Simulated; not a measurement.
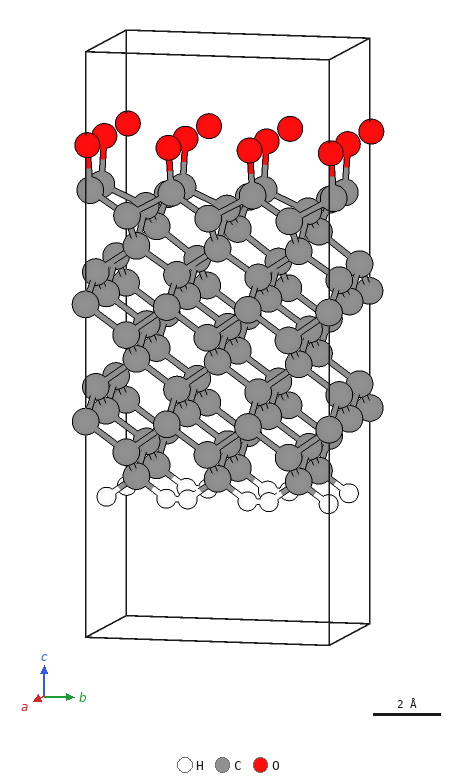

Fig. 1: The input geometry (ball-and-stick view of the 1 × 3 repeat of the cell, with the vacuum cut short, seen slightly off an axis). An atom can appear more than once, as a periodic image.

C$_{11}$H$_{2}$O: geometry relaxation (part 1 of 3)

- system: C$_{11}$H$_{2}$O (slab, 28 atoms in the cell)
- method: DFT PBE, scalar-relativistic, plane waves, PAW, no spin polarisation

The structure derives from an entry of the Crystallography Open Database. The input holds or restrains some coordinates. Forces given for the steps count only the free coordinates.

Input
```yaml
crystal:
  lattice:
    - [5.0508265914, 0.0, 0.0]
    - [0.0, 2.5254132957, 0.0]
    - [0.0, 0.0, 29.3869203335]
  atoms:
    - { symbol: H, position: [0.25, 0.1314227055, 0.2892443272] }
    - { symbol: H, position: [0.25, 0.8685772945, 0.2892443272] }
    - { symbol: H, position: [0.75, 0.8685772945, 0.2892443272] }
    - { symbol: H, position: [0.75, 0.1314227055, 0.2892443272] }
    - { symbol: C, position: [0.25, 0.5, 0.3116432718] }
    - { symbol: C, position: [0.75, 0.5, 0.3116432718] }
    - { symbol: C, position: [0.5, 0.5, 0.3420264634] }
    - { symbol: C, position: [0.0, 0.5, 0.3420264634] }
    - { symbol: C, position: [0.5, 0.0, 0.3724096552] }
    - { symbol: C, position: [0.0, 0.0, 0.3724096552] }
    - { symbol: C, position: [0.75, 0.0, 0.4027928468] }
    - { symbol: C, position: [0.25, 0.0, 0.4027928468] }
    - { symbol: C, position: [0.75, 0.5, 0.4331760385] }
    - { symbol: C, position: [0.25, 0.5, 0.4331760385] }
    - { symbol: C, position: [0.0038529032, 0.5, 0.463584547] }
    - { symbol: C, position: [0.4961470968, 0.5, 0.463584547] }
    - { symbol: C, position: [0.0040941146, 0.0, 0.4939421] }
    - { symbol: C, position: [0.4959058854, 0.0, 0.4939421] }
    - { symbol: C, position: [0.25, 0.0, 0.5271282787] }
    - { symbol: C, position: [0.75, 0.0, 0.5218132043] }
    - { symbol: C, position: [0.25, 0.5, 0.5593683829] }
    - { symbol: C, position: [0.75, 0.5, 0.550376665] }
    - { symbol: C, position: [0.5183565125, 0.5, 0.5866354046] }
    - { symbol: C, position: [-0.0183565125, 0.5, 0.5866354046] }
    - { symbol: C, position: [0.6134146563, 0.0, 0.6096960375] }
    - { symbol: C, position: [0.8865853437, 0.0, 0.6096960375] }
    - { symbol: O, position: [0.5398987707, 0.0, 0.6580961631] }
    - { symbol: O, position: [0.9601012293, 0.0, 0.6580961631] }
basis:
  ecutwfc: 420
kpoints:
  mp_grid: { grid: [5, 10, 1] }
hamiltonian:
  xc: pbe
scf:
  occupations: { method: gaussian, width: 0.05 }
output:
  forces: true
  eigenvalues: true
  write_density: true
  write_potential: true
  elf: true
  volumetric_format: npy
relax:
  adjacent_minimum: "off"
  f_tol: 0.03
  max_steps: 70
  constraints: [{ sites: [0, 1, 2, 3, 4, 5, 6, 7, 8, 9, 10, 11, 12, 13] }]
efield:
  axis: 3
  dipole_correction: true
```

Launch command:
```bash
dft run input.yaml --threads 2 --pin off --max-ram 5120MiB --backend cpu --events-out ev --progress --plain --runs-dir out
```

What the program printed
```
Engine: dft, x86_64-unknown-linux-gnu
Pseudopotentials: kind: paw
Pseudopotential: H, paw, valence charge 1, recommended cutoff 420 eV (normal), H.paw
Pseudopotential: C, paw, valence charge 4, recommended cutoff 420 eV (normal), C.paw
Pseudopotential: O, paw, valence charge 6, recommended cutoff 420 eV (normal), O.paw
Functional definition: PBE
  parameter kappa = 0.804
  parameter beta = 0.06672455060314922
  exchange = pbe_x(kappa = kappa, mu = beta*pi^2/3)
  correlation = pbe_c(beta = beta)
Crystal: 28 atoms, lattice volume = 374.843 Å³
Basis set: ecut = 420 eV, 7327 PW (Γ), exchange–correlation on 72×36×400 points (8 copies of the dense FFT grid, shifted against one another)
Bands: 80, of which v1, the nominal top of the filled ones, is band 52 counted from 1 (51 counted from 0)
Symmetry: 4 space group operations
Space group: Pmm2 (ITA 25), of the structure as read, at distance tolerance 7.2e-5 Å
k-points: 18 of 50
Non-local potential: H, projectors of the file, l = 0: 2, l = 1: 1
Non-local potential: C, projectors of the file, l = 0: 2, l = 1: 2, l = 2: 1
Non-local potential: O, projectors of the file, l = 0: 2, l = 1: 2, l = 2: 1
PAW form: soft (Blöchl's): semilocal exchange-correlation on the pseudo side does not see the compensation charge
PAW one-centre angular grid: H, 110 points (default); XC on 64 Gauss nodes
PAW one-centre angular grid: C, 110 points (default); XC on 64 Gauss nodes
PAW one-centre angular grid: O, 110 points (default); XC on 64 Gauss nodes
Initial density: superposition of atomic densities (neutral atoms: chi_scale 0, normalization atom), corrected by the library's trained network
Initial wavefunctions: pseudopotential atomic-orbital guess
Functional: x = pbe(κ = 0.804, μ = 0.2195149727645171), c = pbe(β = 0.06672455060314922)
SCF iter   1: F=—  HF=-6700.948789 eV  |F-HF|=—  |Δ(HF+E_count)|=         —  Δρ=1.19e-2  dr2=3.73e0  ethr=1.77e-3  p=-0.466 e·Å  D=-2.25e-1 V/Å  ΔV_dip=6.61 eV  dr2_dipole=1.35e0  V_vac-E_F(+/−)=8.52/1.91 eV  ⟨swp⟩=10.7  Hψ=9192  notcnv=0  defer=244
efield: sawtooth ramp at fractional position 0.9237 (placed from the atoms, in the widest stretch of the axis that holds none; the zero of the levels goes with the place), width 0.1000; the density the first Hamiltonian is built on has a dipole p = -0.466 e·Å; the dipole correction subtracts the counter field D = -2.25e-1 V/Å, which shifts the + side's vacuum level by +6.61 eV against the − side's; the planar-averaged density in the ramp window peaks in size at 1.7e-5 e/Å³
preconditioner: auto → LDOS  [metal: Δε(μ)=0.079 eV  Ē_g=15.784 eV  σ=0.050 eV  W_gap=0.49  n_scr=54 (ndim 8)  ℏωp=19.6 eV  f_vac=0.552  D(μ)=3.83/eV (n_scr^D=22)  β→1.0]
SCF iter   2: F=—  HF=-6700.958364 eV  |F-HF|=—  |Δ(HF+E_count)|=   9.58e-3  Δρ=7.99e-3  dr2=9.80e-1  ethr=1.77e-3  p=-0.440 e·Å  D=-2.13e-1 V/Å  ΔV_dip=6.25 eV  dr2_dipole=2.12e-2  V_vac-E_F(+/−)=8.65/2.40 eV  ⟨swp⟩=3.3  Hψ=2396  notcnv=0  defer=405
SCF iter   3: F=—  HF=-6700.849015 eV  |F-HF|=—  |Δ(HF+E_count)|=   1.09e-1  Δρ=3.42e-3  dr2=4.38e-1  ethr=9.42e-4  p=-0.552 e·Å  D=-2.67e-1 V/Å  ΔV_dip=7.84 eV  dr2_dipole=1.90e-1  V_vac-E_F(+/−)=8.66/0.82 eV  ⟨swp⟩=3.2  Hψ=2244  notcnv=0  defer=411
SCF iter   4: F=—  HF=-6700.778098 eV  |F-HF|=—  |Δ(HF+E_count)|=   7.09e-2  Δρ=2.92e-3  dr2=2.41e-1  ethr=4.21e-4  p=-0.461 e·Å  D=-2.23e-1 V/Å  ΔV_dip=6.54 eV  dr2_dipole=1.17e-1  V_vac-E_F(+/−)=8.62/2.07 eV  ⟨swp⟩=2.8  Hψ=2185  notcnv=0  defer=414
SCF iter   5: F=—  HF=-6700.774735 eV  |F-HF|=—  |Δ(HF+E_count)|=   3.36e-3  Δρ=1.71e-3  dr2=6.75e-2  ethr=2.32e-4  p=-0.482 e·Å  D=-2.33e-1 V/Å  ΔV_dip=6.84 eV  dr2_dipole=3.16e-2  V_vac-E_F(+/−)=8.66/1.82 eV  ⟨swp⟩=2.6  Hψ=1621  notcnv=0  defer=410
SCF iter   6: F=—  HF=-6700.771608 eV  |F-HF|=—  |Δ(HF+E_count)|=   3.13e-3  Δρ=1.03e-3  dr2=2.46e-2  ethr=6.49e-5  p=-0.474 e·Å  D=-2.29e-1 V/Å  ΔV_dip=6.72 eV  dr2_dipole=1.37e-2  V_vac-E_F(+/−)=8.65/1.93 eV  ⟨swp⟩=2.1  Hψ=1734  notcnv=0  defer=404
SCF iter   7: F=—  HF=-6700.772067 eV  |F-HF|=—  |Δ(HF+E_count)|=   4.59e-4  Δρ=9.20e-4  dr2=3.26e-2  ethr=2.36e-5  p=-0.462 e·Å  D=-2.23e-1 V/Å  ΔV_dip=6.56 eV  dr2_dipole=1.67e-2  V_vac-E_F(+/−)=8.62/2.06 eV  ⟨swp⟩=1.8  Hψ=1272  notcnv=0  defer=404
SCF iter   8: F=—  HF=-6700.771697 eV  |F-HF|=—  |Δ(HF+E_count)|=   3.70e-4  Δρ=3.40e-4  dr2=4.13e-3  ethr=2.36e-5  p=-0.464 e·Å  D=-2.24e-1 V/Å  ΔV_dip=6.58 eV  dr2_dipole=2.12e-3  V_vac-E_F(+/−)=8.63/2.05 eV  ⟨swp⟩=1.7  Hψ=1286  notcnv=0  defer=398
SCF iter   9: F=—  HF=-6700.771538 eV  |F-HF|=—  |Δ(HF+E_count)|=   1.59e-4  Δρ=1.75e-4  dr2=1.08e-3  ethr=3.97e-6  p=-0.464 e·Å  D=-2.24e-1 V/Å  ΔV_dip=6.58 eV  dr2_dipole=5.65e-4  V_vac-E_F(+/−)=8.63/2.05 eV  ⟨swp⟩=1.6  Hψ=1461  notcnv=0  defer=399
SCF iter  10: F=-6700.771534 eV  HF=-6700.771531 eV  |F-HF|=3.33e-6  |Δ(HF+E_count)|=   7.33e-6  Δρ=1.96e-5  dr2=1.27e-6  ethr=2.16e-8  p=-0.465 e·Å  D=-2.24e-1 V/Å  ΔV_dip=6.59 eV  dr2_dipole=9.46e-10  V_vac-E_F(+/−)=8.64/2.04 eV  ⟨swp⟩=36.3  Hψ=21526  notcnv=0
SCF 1 converged in 10 iterations: F = -6700.771534 eV  dr2 = 1.27e-6
  Residual-converged pass: ⟨swp⟩=1.0  Hψ=1512  notcnv=0  max |occ|·‖R‖ = 7.1e-9 eV (tolerance 1.0e-8 eV)  dr2=1.27e-6  dr2_onsite=1.30e-8  max |Δocc| = 1.2e-10
  greatest PAW one-centre occupation: 0.887 electrons in one spin orbital (limit 2), on the O atom at site 27 (counted from 0), in its partial waves of l = 0
relax step   1: F+E_penalty+E_count = -6700.77153397 eV  Δ(F+E_penalty+E_count) = +0.000e0 eV  max|allowed force component| = 6.909e0 eV/Å  Δτ_max = 0.0000 Å  (10 SCF iters, dr2 threshold 2.25e-5 eV, accepted)
Initial density: handed on by an earlier stage of this run
Initial wavefunctions: those handed on with the density
iter 1 solved again at ethr=1.84e-4 eV; its pass at ethr=3.10e-3 eV (dr2=1.91e-1 eV) is discarded
SCF iter   1: F=—  HF=-6701.677736 eV  |F-HF|=—  |Δ(HF+E_count)|=         —  Δρ=1.07e-2  dr2=1.91e-1  ethr=1.84e-4  p=-0.465 e·Å  D=-2.24e-1 V/Å  ΔV_dip=6.59 eV  dr2_dipole=1.50e-2  V_vac-E_F(+/−)=8.57/1.97 eV  ⟨swp⟩=2.1  Hψ=5319  notcnv=0  defer=398
efield: sawtooth ramp at fractional position 0.9237 (handed on by an earlier solve), width 0.1000; the density the first Hamiltonian is built on has a dipole p = -0.465 e·Å; the dipole correction subtracts the counter field D = -2.24e-1 V/Å, which shifts the + side's vacuum level by +6.59 eV against the − side's; the planar-averaged density in the ramp window peaks in size at 5.5e-6 e/Å³
preconditioner: auto → LDOS  [metal: Δε(μ)=0.034 eV  Ē_g=15.798 eV  σ=0.050 eV  W_gap=0.36  n_scr=54 (ndim 8)  ℏωp=19.6 eV  f_vac=0.552  D(μ)=4.80/eV (n_scr^D=32)  β→1.0]
SCF iter   2: F=—  HF=-6701.680033 eV  |F-HF|=—  |Δ(HF+E_count)|=   2.30e-3  Δρ=5.60e-3  dr2=9.43e-1  ethr=1.84e-4  p=-0.447 e·Å  D=-2.16e-1 V/Å  ΔV_dip=6.35 eV  dr2_dipole=4.83e-1  V_vac-E_F(+/−)=8.60/2.25 eV  ⟨swp⟩=3.2  Hψ=2329  notcnv=0  defer=398  recentre
SCF iter   3: F=—  HF=-6701.643373 eV  |F-HF|=—  |Δ(HF+E_count)|=   3.67e-2  Δρ=2.27e-3  dr2=1.78e-2  ethr=1.84e-4  p=-0.469 e·Å  D=-2.26e-1 V/Å  ΔV_dip=6.65 eV  dr2_dipole=6.13e-3  V_vac-E_F(+/−)=8.67/2.02 eV  ⟨swp⟩=2.6  Hψ=2241  notcnv=0  defer=403
SCF iter   4: F=—  HF=-6701.643601 eV  |F-HF|=—  |Δ(HF+E_count)|=   2.28e-4  Δρ=8.02e-4  dr2=1.58e-3  ethr=1.71e-5  p=-0.468 e·Å  D=-2.26e-1 V/Å  ΔV_dip=6.64 eV  dr2_dipole=2.79e-5  V_vac-E_F(+/−)=8.68/2.04 eV  ⟨swp⟩=2.1  Hψ=1970  notcnv=0  defer=403
SCF iter   5: F=—  HF=-6701.643374 eV  |F-HF|=—  |Δ(HF+E_count)|=   2.27e-4  Δρ=1.56e-4  dr2=1.42e-4  ethr=1.52e-6  p=-0.467 e·Å  D=-2.26e-1 V/Å  ΔV_dip=6.63 eV  dr2_dipole=7.35e-7  V_vac-E_F(+/−)=8.68/2.05 eV  ⟨swp⟩=2.4  Hψ=2096  notcnv=0  defer=403
SCF iter   6: F=-6701.643367 eV  HF=-6701.643382 eV  |F-HF|=1.52e-5  |Δ(HF+E_count)|=   7.49e-6  Δρ=6.95e-5  dr2=4.35e-5  ethr=9.62e-8  p=-0.468 e·Å  D=-2.26e-1 V/Å  ΔV_dip=6.63 eV  dr2_dipole=8.34e-9  V_vac-E_F(+/−)=8.68/2.05 eV  ⟨swp⟩=27.7  Hψ=19529  notcnv=0
SCF 2 converged in 6 iterations: F = -6701.643367 eV  dr2 = 4.35e-5
  greatest PAW one-centre occupation: 0.886 electrons in one spin orbital (limit 2), on the O atom at site 27 (counted from 0), in its partial waves of l = 0
relax step   2: F+E_penalty+E_count = -6701.64336650 eV  Δ(F+E_penalty+E_count) = -8.718e-1 eV  max|allowed force component| = 3.005e0 eV/Å  Δτ_max = 0.0924 Å  (6 SCF iters, dr2 threshold 1.00e-4 eV, accepted)
[... from here on the SCF iterations and repeated set-up lines of each step are left out, up to the last step ...]
SCF 3 converged in 14 iterations: F = -6702.110734 eV  dr2 = 7.35e-6
relax step   3: F+E_penalty+E_count = -6702.11073415 eV  Δ(F+E_penalty+E_count) = -4.674e-1 eV  max|allowed force component| = 9.265e-1 eV/Å  Δτ_max = 0.0686 Å  (14 SCF iters, dr2 threshold 1.00e-4 eV, accepted)
SCF 4 converged in 10 iterations: F = -6702.710790 eV  dr2 = 3.39e-6
relax step   4: F+E_penalty+E_count = -6702.71078983 eV  Δ(F+E_penalty+E_count) = -6.001e-1 eV  max|allowed force component| = 2.292e0 eV/Å  Δτ_max = 0.1533 Å  (10 SCF iters, dr2 threshold 8.16e-5 eV, accepted)
SCF 5 converged in 15 iterations: F = -6703.018793 eV  dr2 = 1.95e-5
relax step   5: F+E_penalty+E_count = -6703.01879309 eV  Δ(F+E_penalty+E_count) = -3.080e-1 eV  max|allowed force component| = 2.833e0 eV/Å  Δτ_max = 0.1952 Å  (15 SCF iters, dr2 threshold 1.00e-4 eV, accepted)
SCF 6 converged in 7 iterations: F = -6703.787085 eV  dr2 = 4.38e-5
relax step   6: F+E_penalty+E_count = -6703.78708522 eV  Δ(F+E_penalty+E_count) = -7.683e-1 eV  max|allowed force component| = 2.067e0 eV/Å  Δτ_max = 0.2000 Å  (7 SCF iters, dr2 threshold 1.00e-4 eV, accepted)
SCF 7 converged in 8 iterations: F = -6704.429238 eV  dr2 = 2.77e-5
relax step   7: F+E_penalty+E_count = -6704.42923810 eV  Δ(F+E_penalty+E_count) = -6.422e-1 eV  max|allowed force component| = 2.998e0 eV/Å  Δτ_max = 0.2000 Å  (8 SCF iters, dr2 threshold 1.00e-4 eV, accepted)
SCF 8 converged in 6 iterations: F = -6704.554942 eV  dr2 = 4.77e-6
relax step   8: F+E_penalty+E_count = -6704.55494154 eV  Δ(F+E_penalty+E_count) = -1.257e-1 eV  max|allowed force component| = 1.563e0 eV/Å  Δτ_max = 0.0508 Å  (6 SCF iters, dr2 threshold 1.00e-4 eV, accepted)
SCF 9 converged in 5 iterations: F = -6704.578861 eV  dr2 = 5.50e-5
relax step   9: F+E_penalty+E_count = -6704.57886070 eV  Δ(F+E_penalty+E_count) = -2.392e-2 eV  max|allowed force component| = 5.752e-1 eV/Å  Δτ_max = 0.0386 Å  (5 SCF iters, dr2 threshold 1.00e-4 eV, accepted)
SCF 10 converged in 5 iterations: F = -6704.591349 eV  dr2 = 4.18e-6
relax step  10: F+E_penalty+E_count = -6704.59134920 eV  Δ(F+E_penalty+E_count) = -1.249e-2 eV  max|allowed force component| = 2.982e-2 eV/Å  Δτ_max = 0.0172 Å  (5 SCF iters, dr2 threshold 4.48e-5 eV, accepted)
iter 1 solved again at ethr=4.26e-9 eV; its pass at ethr=3.10e-3 eV (dr2=4.43e-6 eV) is discarded
SCF iter   1: F=—  HF=-6704.591890 eV  |F-HF|=—  |Δ(HF+E_count)|=         —  Δρ=3.22e-5  dr2=4.32e-6  ethr=4.26e-9  p=-0.424 e·Å  D=-2.05e-1 V/Å  ΔV_dip=6.02 eV  dr2_dipole=1.95e-7  V_vac-E_F(+/−)=7.62/1.60 eV  ⟨swp⟩=1.8  Hψ=3593  notcnv=0
efield: sawtooth ramp at fractional position 0.9237 (handed on by an earlier solve), width 0.1000; the density the first Hamiltonian is built on has a dipole p = -0.424 e·Å; the dipole correction subtracts the counter field D = -2.05e-1 V/Å, which shifts the + side's vacuum level by +6.02 eV against the − side's; the planar-averaged density in the ramp window peaks in size at 2.3e-6 e/Å³
preconditioner: auto → LDOS  [insulator: Δε(μ)=0.149 eV  Ē_g=16.085 eV  σ=0.050 eV  W_gap=0.96  n_scr=54 (ndim 8)  ℏωp=19.6 eV  f_vac=0.556  D(μ)=0.15/eV (n_scr^D=2)  ε∞_Penn≈2.5  β→1.0]
SCF iter   2: F=—  HF=-6704.591354 eV  |F-HF|=—  |Δ(HF+E_count)|=   5.35e-4  Δρ=2.95e-5  dr2=1.44e-5  ethr=4.16e-9  p=-0.424 e·Å  D=-2.05e-1 V/Å  ΔV_dip=6.01 eV  dr2_dipole=3.10e-7  V_vac-E_F(+/−)=7.62/1.60 eV  ⟨swp⟩=3.0  Hψ=2461  notcnv=0
SCF iter   3: F=—  HF=-6704.591352 eV  |F-HF|=—  |Δ(HF+E_count)|=   2.55e-6  Δρ=9.92e-6  dr2=1.90e-6  ethr=4.16e-9  p=-0.424 e·Å  D=-2.05e-1 V/Å  ΔV_dip=6.02 eV  dr2_dipole=5.32e-10  V_vac-E_F(+/−)=7.62/1.60 eV  ⟨swp⟩=3.1  Hψ=2257  notcnv=0
SCF iter   4: F=-6704.591352 eV  HF=-6704.591352 eV  |F-HF|=6.91e-8  |Δ(HF+E_count)|=   7.42e-8  Δρ=3.79e-6  dr2=9.29e-8  ethr=9.62e-11  p=-0.424 e·Å  D=-2.05e-1 V/Å  ΔV_dip=6.02 eV  dr2_dipole=4.81e-9  V_vac-E_F(+/−)=7.62/1.60 eV  ⟨swp⟩=17.4  Hψ=14069  notcnv=0
SCF 11 converged in 4 iterations: F = -6704.591352 eV  dr2 = 9.29e-8
relax step  11: F+E_penalty+E_count = -6704.59135190 eV  Δ(F+E_penalty+E_count) = -2.696e-6 eV  max|allowed force component| = 2.912e-2 eV/Å  Δτ_max = 0.0000 Å  (4 SCF iters, accepted)
```

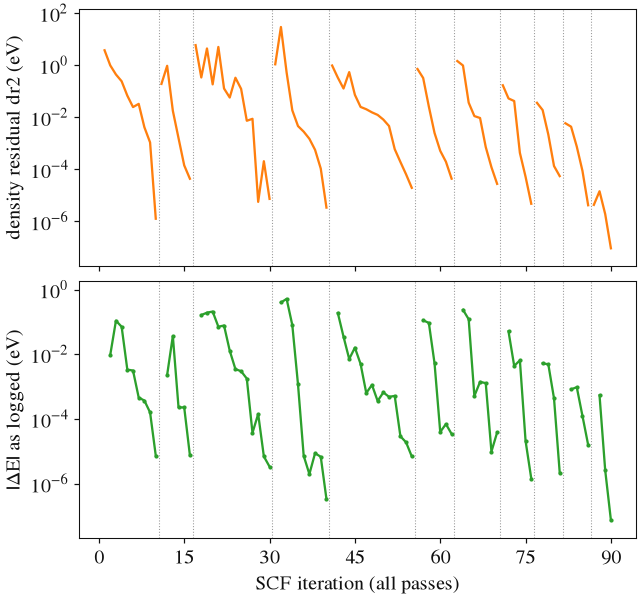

Fig. 2: Convergence of the self-consistent field: density residual dr2 and size of the energy change against the SCF iteration. The dotted lines part the SCF passes of the relaxation: geometry steps, rejected trials and re-solves on a re-selected basis. The 11 passes take 4 to 15 iterations each, 90 in all.

The PBE relaxation behind this (28 atoms in its input) needed 11 min on 2 threads of Intel Xeon at 2.5 GHz (Skylake/Cascade Lake), with a peak memory of 0.95 GiB. The host was shared, and the program was a development build.
